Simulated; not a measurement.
System: BiPO4 (P2_1/m).

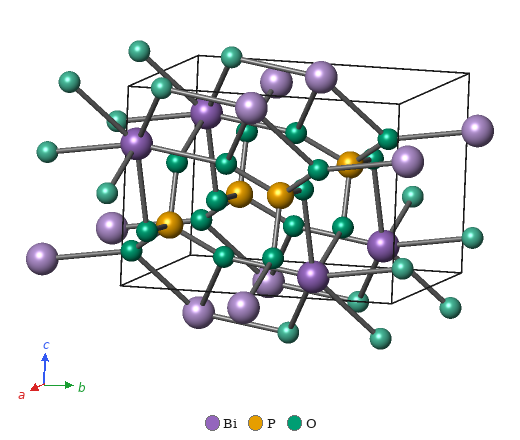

The structure (bismuth purple, phosphorus orange, oxygen teal). 2×1×1 cells are drawn. Some periodic images of atoms are drawn too.

Symmetry: P2_1/m, No. 11, monoclinic system. The conventional cell has a = 4.709 Å, b = 7.073 Å, c = 4.871 Å, α = 90.00°, β = 96.24°, γ = 90.00°. Nearest to Bi lie 6 O at 2.18 to 2.51 Å. P has 4 O at 1.53 to 1.55 Å nearest. Nearest to O lie 1 P at 1.55 Å and 1 Bi at 2.18 Å. Nearest to O lie 1 P at 1.53 Å and 1 Bi at 2.37 Å. Nearest to O lie 1 P at 1.54 Å and 2 Bi at 2.36 to 2.51 Å. Farther neighbours and most contacts between anions are not listed.

```xyz
12
Lattice="4.7090 0.0000 0.0000 0.0000 7.0730 0.0000 -0.5294 0.0000 4.8421" Properties=species:S:1:pos:R:3 pbc="T T T"
Bi    0.7038    5.3048    0.6658
Bi    3.4758    1.7683    4.1763
P     1.2522    1.7683    1.8120
P     2.9274    5.3048    3.0302
O     0.7573    1.7683    3.2782
O     3.4223    5.3048    1.5640
O     1.3987    5.3048    2.9351
O     2.7809    1.7683    1.9071
O     0.7145    2.9731    1.0149
O     3.4650    6.5096    3.8272
O     3.4650    4.0999    3.8272
O     0.7145    0.5634    1.0149
```

Geometry: measured cell, ions relaxed with r2SCAN. The runs that relaxed it are not among those shown. Spin-orbit coupling is left out unless a run names it.

Gaps computed with an electronic-structure code without a self-energy: r2SCAN 4.50 eV, HSE06 5.25 eV and PBE0 5.97 eV.

Q: Estimate the G0W0@r2SCAN gap with 4×2×4 mesh, 884 empty bands, screening to 180 eV, PAW set soft_1 files.

About 5.82 eV: on its mesh the run moves the gap from 4.50 eV by +1.32 eV. Among the scalar-relativistic levels given, PBE0 is nearest (+0.15 eV). Bands and cutoff are finite, so the gap is not at the basis limit. The miss can reach some tenths of an eV and take either sign; the mesh is an error of its own. The 4×2×4 mesh is coarse for this cell (its supercell is 14 Å along the shortest edge). The RPA ε∞ on it, from the r2SCAN start, is 3.36, 3.65 and 3.77; such meshes misread the long-range screening, most where the gap is narrow. Where an edge is built on 6p states of lead, bismuth or thallium, scalar-relativistic gaps usually stand too wide, by a few tenths to over one eV. The many-body steps are scalar-relativistic: spin-orbit coupling is not in them.

Wall times in the study that this comes from, which may hold more runs than are used here (BiPO4, 12 atoms), all on 1 × NVIDIA H100 80GB HBM3 (shared by up to 6 runs) with 3 threads of AMD EPYC 7R13 (Zen 3), shared host:

| run | level | k-mesh | cutoff | empty bands | screening cutoff | frequencies | wall time |
| --- | --- | --- | --- | --- | --- | --- | --- |
| SCF and bands | r2SCAN | 6×4×6 | 500 eV | – | – | – | 19 s |
| G0W0 | r2SCAN | 4×2×4 | 500 eV | 884 | 180 eV | contour deformation | 2 min |
| SCF and bands | HSE06 | 4×2×4 | 420 eV | – | – | – | 56 s |
| SCF and bands | PBE0 | 4×2×4 | 420 eV | – | – | – | 35 s |

[Paths, hosts, dates, memory and timing lines, banners, echoed tables and standing remarks are left out of the program output.]

[Logs are printed without paths, hosts, clocks, repeated set-up lines and the standing remarks that a program may print on its own settings, such as how far it seeks lower states.]

[Runs of the session that timed out or met a known fault of the program may be left out.]

[Cells called generated may have been cut or substituted from an entry of the Crystallography Open Database or the Materials Project.]

[Hosts, paths, dates, database ids (printed as entryN), source tags and the programs' standing remarks are cut or masked in the printed files.]
